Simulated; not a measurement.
Single-point calculation of C$_{7}$H$_{18}$O$_{4}$Ti

C$_{7}$H$_{18}$O$_{4}$Ti (Ti(OtBu)(OMe)3), multiplicity 3, computed with UKS B3LYP/6-31G*.

Some settings of this run were made unusual or wrong on purpose. The geometry comes from this level: PBE-D4/def2-SVP. Figures and captions count atoms from 1; the log counts them from 0 in places.

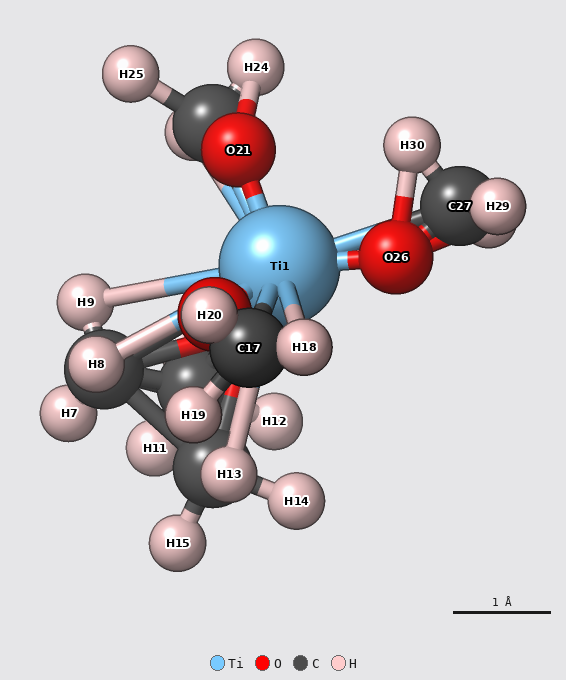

The structure as given in the input (ball-and-stick view, seen at a tilt; atoms are numbered from 1 in the order of the input). Sticks mark near contacts. Bond lengths as drawn: C–C 0.91 to 1.70 Å, C–H 0.36 to 1.01 Å, C–O 0.76 to 1.58 Å, C–Ti 1.85 to 2.30 Å, H–O 1.07 to 1.19 Å, H–Ti 2.18 to 2.38 Å and O–Ti 1.18 to 1.30 Å.

What the run reported:

- outcome: converged
- total energy: −38522.4080 eV
- ⟨S²⟩: 2.004
- SCF solution under orbital rotations: stable
- largest force (length of the vector): 406.438 eV/Å
- dipole moment: 4.70 D
- hardware: 4 threads of Arm Neoverse V2, 23 GiB of memory available, shared host
- wall time: 1.8 min (CPU time 7.2 min)
- peak memory: 1.9 GiB

This input holds a deliberate fault: squeeze. The run converged all the same; its numbers are those of the faulty input and shouldn't be used.

The input:
```yaml
crystal:
  periodic: [false, false, false]
  atoms:
    - {symbol: Ti, position_ang: [-0.310189, 0.229642, -0.648849]}
    - {symbol: O, position_ang: [-0.230463, -0.143343, 0.535731]}
    - {symbol: C, position_ang: [0.388846, -0.446451, 1.028608]}
    - {symbol: C, position_ang: [1.249107, 0.108038, 1.040355]}
    - {symbol: C, position_ang: [-0.102205, -0.531593, 1.847979]}
    - {symbol: C, position_ang: [0.667210, -1.298601, 0.897461]}
    - {symbol: H, position_ang: [1.527034, -0.106098, 1.720335]}
    - {symbol: H, position_ang: [1.572867, 0.130732, 0.436001]}
    - {symbol: H, position_ang: [1.041561, 0.846485, 1.213106]}
    - {symbol: H, position_ang: [-0.275289, 0.159542, 2.353054]}
    - {symbol: H, position_ang: [0.368648, -0.690635, 2.708773]}
    - {symbol: H, position_ang: [-0.735894, -0.977871, 2.126980]}
    - {symbol: H, position_ang: [0.854666, -1.494672, 0.167357]}
    - {symbol: H, position_ang: [0.034239, -1.969915, 0.736757]}
    - {symbol: H, position_ang: [1.170692, -1.830995, 1.396588]}
    - {symbol: O, position_ang: [0.772272, -0.016445, -1.062378]}
    - {symbol: C, position_ang: [0.976007, -0.564923, -1.963534]}
    - {symbol: H, position_ang: [0.579855, -0.817257, -2.346090]}
    - {symbol: H, position_ang: [1.645913, -0.933301, -1.445016]}
    - {symbol: H, position_ang: [1.302361, -0.103660, -2.125584]}
    - {symbol: O, position_ang: [-0.463486, 1.519797, -0.608309]}
    - {symbol: C, position_ang: [-0.597259, 1.935778, 0.017594]}
    - {symbol: H, position_ang: [-0.686177, 2.004667, 0.750801]}
    - {symbol: H, position_ang: [-1.232497, 2.288090, -0.171747]}
    - {symbol: H, position_ang: [0.010193, 2.747953, 0.004702]}
    - {symbol: O, position_ang: [-1.278863, -0.215403, -1.269915]}
    - {symbol: C, position_ang: [-2.066100, -0.009694, -1.540553]}
    - {symbol: H, position_ang: [-2.327841, -0.251179, -1.471390]}
    - {symbol: H, position_ang: [-2.018385, -0.261126, -2.517864]}
    - {symbol: H, position_ang: [-1.840248, 0.764371, -1.594639]}
basis:
  gaussian: {orbitals: "6-31G*", final_grid: {core_spheres: 20, valence_spheres: 16, degree: 47}}
magnetization: {spin_polarized: true, initial_magnetization: 2}
hamiltonian: {xc: {name: B3LYP}}
output: {forces: true}
```

Command:
```bash
dft run in.yaml --threads 4 --pin off --events-out ev --progress --plain --max-ram 6963MiB
```

Log:
```
Functional definition: B3LYP
  name "B3LYP"
  cite "Stephens, Devlin, Chabalowski & Frisch, J. Phys. Chem. 98, 11623 (1994) doi:10.1021/j100096a001"
  cite "Becke, Phys. Rev. A 38, 3098 (1988) doi:10.1103/PhysRevA.38.3098"
  cite "Lee, Yang & Parr, Phys. Rev. B 37, 785 (1988) doi:10.1103/PhysRevB.37.785"
  cite "Vosko, Wilk & Nusair, Can. J. Phys. 58, 1200 (1980) doi:10.1139/p80-159"
  parameter a0 = 0.2
  parameter ax = 0.72
  parameter ac = 0.81
  exchange = (1 - a0 - ax)*slater_x + ax*b88_x + a0*exact_x
  correlation = (1 - ac)*vwn_rpa_c + ac*lyp_c
2438 factors; integrals over basis functions are off by at most 4.4e-4 eV
mean field evaluation 1: about -38415.5441 eV, gradient 1.7e2 eV
mean field evaluation 2: about -37556.5689 eV, gradient 4.8e2 eV
mean field evaluation 4: about -38500.1416 eV, gradient 8.4e1 eV
mean field evaluation 8: about -38520.7491 eV, gradient 2.5e0 eV
mean field evaluation 16: about -38522.4048 eV, gradient 2.3e-1 eV
mean field evaluation 32: about -38522.4076 eV, gradient 2.7e-4 eV
mean field evaluation 64: about -38522.2694 eV, gradient 1.0e0 eV
mean field -38522.40764347 eV, -1415.6723694717 hartree, gradient 2.2e-5 eV, S^2 2.003761; 10 other end points of the search recorded, 0 dependent functions left out
the calculation of the forces begins
reference -38522.40797210 eV, -1415.6723815487 hartree; 58, 56 occupied and 179, 181 virtual orbitals, 2438 factors
Total energy: -38522.40797210 eV, -1415.6723815487 hartree
Atom 0 at    -0.310189     0.229642    -0.648849 Å, force   -17.776251     4.248570    -5.598757 eV/Å
Atom 1 at    -0.230463    -0.143343     0.535731 Å, force  -104.299015    35.385288   -33.612408 eV/Å
Atom 2 at     0.388846    -0.446451     1.028608 Å, force    56.940273    20.736326    31.548194 eV/Å
Atom 3 at     1.249107     0.108038     1.040355 Å, force    24.943486    20.216136    20.149366 eV/Å
Atom 4 at    -0.102205    -0.531593     1.847979 Å, force   -26.682359    -2.151996    69.613731 eV/Å
Atom 5 at     0.667210    -1.298601     0.897461 Å, force    27.605144   -96.247644    -3.607524 eV/Å
Atom 6 at     1.527034    -0.106098     1.720335 Å, force    16.189660    -6.705746    25.053103 eV/Å
Atom 7 at     1.572867     0.130732     0.436001 Å, force    26.457657     1.371335   -42.187533 eV/Å
Atom 8 at     1.041561     0.846485     1.213106 Å, force    -5.639542    26.098155     5.576364 eV/Å
Atom 9 at    -0.275289     0.159542     2.353054 Å, force    -4.807512    14.486042     6.432460 eV/Å
Atom 10 at     0.368648    -0.690635     2.708773 Å, force     4.439368    -3.195970     5.204093 eV/Å
Atom 11 at    -0.735894    -0.977871     2.126980 Å, force   -16.715064   -12.381194     4.184026 eV/Å
Atom 12 at     0.854666    -1.494672     0.167357 Å, force    10.283420    -6.827722   -26.439651 eV/Å
Atom 13 at     0.034239    -1.969915     0.736757 Å, force    -7.999115    -7.023842     0.047962 eV/Å
Atom 14 at     1.170692    -1.830995     1.396588 Å, force     8.214127    -6.766852     7.362079 eV/Å
Atom 15 at     0.772272    -0.016445    -1.062378 Å, force    54.212386     6.289688     7.299745 eV/Å
Atom 16 at     0.976007    -0.564923    -1.963534 Å, force    11.740256   -47.894884    49.357640 eV/Å
Atom 17 at     0.579855    -0.817257    -2.346090 Å, force   -55.427799   -36.368426   -53.460894 eV/Å
Atom 18 at     1.645913    -0.933301    -1.445016 Å, force     8.977136    -9.719640     0.051311 eV/Å
Atom 19 at     1.302361    -0.103660    -2.125584 Å, force    53.923954    70.615809   -35.678781 eV/Å
Atom 20 at    -0.463486     1.519797    -0.608309 Å, force    38.195388   -78.386787  -175.168183 eV/Å
Atom 21 at    -0.597259     1.935778     0.017594 Å, force   -13.138672   110.466283   144.097792 eV/Å
Atom 22 at    -0.686177     2.004667     0.750801 Å, force    -4.122603    -0.516299    37.580083 eV/Å
Atom 23 at    -1.232497     2.288090    -0.171747 Å, force   -32.301799    21.039901    -3.768986 eV/Å
Atom 24 at     0.010193     2.747953     0.004702 Å, force     4.958643     8.659761     2.299177 eV/Å
Atom 25 at    -1.278863    -0.215403    -1.269915 Å, force    72.673760   -63.783951    14.801912 eV/Å
Atom 26 at    -2.066100    -0.009694    -1.540553 Å, force   176.906254   276.786439  -116.975495 eV/Å
Atom 27 at    -2.327841    -0.251179    -1.471390 Å, force  -299.241626  -263.771932    77.913073 eV/Å
Atom 28 at    -2.018385    -0.261126    -2.517864 Å, force    -3.357890    -0.442390    -7.686808 eV/Å
Atom 29 at    -1.840248     0.764371    -1.594639 Å, force    -5.151668    25.785543    -4.387091 eV/Å
Dipole moment:     0.312026    -0.376261     0.847912 e Å
```
